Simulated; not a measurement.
# Charge states of V_Se in ZnSe

A Se vacancy (V_Se) in ZnSe (F4̄3m), in a supercell of 54 atoms, by r²SCAN. Zero on the horizontal axis is the valence edge.

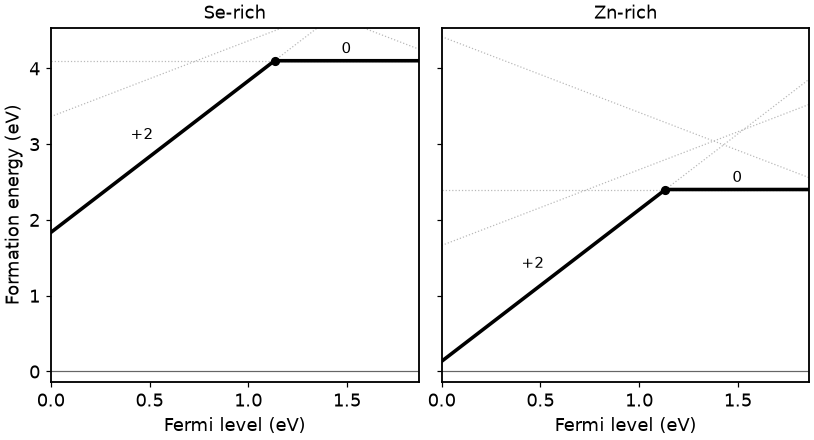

From the valence edge to the conduction edge the lowest charge state goes +2 → 0. The transition level is ε(+2/0) = 1.13 eV, counted from the valence edge. +1 is never the lowest state: the defect goes from +2 straight to 0, which is called negative-U behaviour. ε(0/−1) lies less than 0.2 eV outside the gap, too little to rule it out inside. Going from Se-rich to Zn-rich conditions lowers all formation energies by 1.70 eV and leaves the transition levels where they are. Dotted lines continue the other charge states. Each limit is set by that element alone; where another compound of these elements is stable, the true range is narrower. Charge states from +2 to −1 were run. Charged states carry corrections for the periodic images and the potential's zero, of up to 0.39 eV. The gap is 1.86 eV in r²SCAN, as a rule still less than the measured one.

Unless a measurement is named, the values are calculated.

Measured cost of this study's runs, whether or not they are used above, on shared hosts:

| run | level | formula | atoms | charge | k-mesh | cutoff | hardware | runs | wall time |
| --- | --- | --- | --- | --- | --- | --- | --- | --- | --- |
| relaxation of atoms | r2SCAN, spin-polarised | Zn27Se26 | 53 | -1 | 1×1×1 | 500 eV | 1 × NVIDIA H100 80GB HBM3 with 6 threads of AMD EPYC 7R13 (Zen 3) | 1 | 44 s |
| relaxation of atoms | r2SCAN | Zn27Se26 | 53 | 0 | 1×1×1 | 500 eV | 1 × NVIDIA H100 80GB HBM3 with 6 threads of AMD EPYC 7R13 (Zen 3) | 1 | 16 s |
| relaxation of atoms | r2SCAN, spin-polarised | Zn27Se26 | 53 | +1 | 1×1×1 | 500 eV | 1 × NVIDIA H100 80GB HBM3 with 6 threads of AMD EPYC 7R13 (Zen 3) | 1 | 20 s |
| relaxation of atoms | r2SCAN | Zn27Se26 | 53 | +2 | 1×1×1 | 500 eV | 1 × NVIDIA H100 80GB HBM3 with 6 threads of AMD EPYC 7R13 (Zen 3) | 1 | 14 s |
| relaxation of atoms and bands | r2SCAN | ZnSe | 2 | 0 | 3×3×3 | 500 eV | 6 threads of AMD EPYC 7R13 (Zen 3) | 1 | 2.3 s |
| SCF and fields at the nuclei, from a saved state | r2SCAN, spin-polarised | Zn27Se26 | 53 | -1 | 2×2×2 | 500 eV | 1 × NVIDIA H100 80GB HBM3 with 6 threads of AMD EPYC 7R13 (Zen 3) | 1 | 29 s |
| SCF, from a saved state | r2SCAN | Zn27Se26 | 53 | 0 | 2×2×2 | 500 eV | 1 × NVIDIA H100 80GB HBM3 with 6 threads of AMD EPYC 7R13 (Zen 3) | 4 | 5.6 to 14 s each |
| SCF and fields at the nuclei, from a saved state | r2SCAN, spin-polarised | Zn27Se26 | 53 | +1 | 2×2×2 | 500 eV | 1 × NVIDIA H100 80GB HBM3 with 6 threads of AMD EPYC 7R13 (Zen 3) | 1 | 29 s |
| SCF, from a saved state | r2SCAN | Zn27Se26 | 53 | +2 | 2×2×2 | 500 eV | 1 × NVIDIA H100 80GB HBM3 with 6 threads of AMD EPYC 7R13 (Zen 3) | 1 | 13 s |
| SCF and bands | r2SCAN | ZnSe | 2 | 0 | 6×6×6 | 500 eV | 6 threads of AMD EPYC 7R13 (Zen 3) | 1 | 2.2 s |
| place-levels (post-processing) | r2SCAN | Zn27Se26 | 53 | 0 | – | – | 6 threads of AMD EPYC 7R13 (Zen 3) | 1 | 0.36 s |

Each time is that of one step. Some steps read the files of earlier runs, which need not all be listed here.
